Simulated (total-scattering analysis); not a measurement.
# Heating fcc Cu: energy and volume

500 atoms of fcc Cu were heated step by step at zero pressure. The method: classical molecular dynamics, EAM universal-3 functions (Foiles, Baskes and Daw, Phys. Rev. B 33, 7983 (1986)). Each point is an average over 5.2 ps; the energy holds the mean potential energy and 3/2 kT of motion.

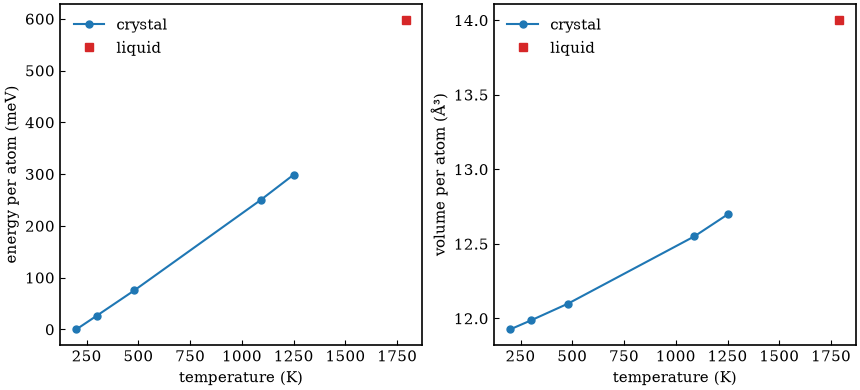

In the crystal the energy rises in a nearly straight line. Up to 480 K its slope is 3.12 k per atom (k is Boltzmann's constant). Classical mechanics gives 3 k for atoms on harmonic springs, half in motion and half in the springs: the rule of Dulong and Petit. The small difference comes from forces that aren't quite harmonic. Quantum effects, which this run leaves out, would lower it at low temperature. The volume per atom grows with it. A straight line up to 480 K means a linear expansion coefficient of 17 × 10⁻⁶ per K (a third of the relative slope of the volume). That is this potential's value, not a measured one. The crystal still holds at 1250 K, and the run at 1790 K is liquid. A periodic crystal has no surface where melting could begin and overheats, so these runs only say that the potential's melting point lies below 1790 K. Against the crystal's line, carried on to 1790 K, the liquid lies about 134 meV per atom higher and takes 6 % more room.

| T (K) | state | energy from the first point (meV/atom) | volume (Å³/atom) |
| --- | --- | --- | --- |
| 200 | crystal | 0.0 | 11.926 |
| 300 | crystal | 26.7 | 11.986 |
| 480 | crystal | 75.3 | 12.099 |
| 1090 | crystal | 249.8 | 12.550 |
| 1250 | crystal | 298.9 | 12.697 |
| 1790 | liquid | 598.3 | 14.004 |

Values given without a source come from calculations.

Cost of the run (LAMMPS, dynamics of 29015 steps in all, Cu, 500 atoms): 18 s of wall time on 1 thread of Intel Xeon 6975P-C (Granite Rapids), shared host.
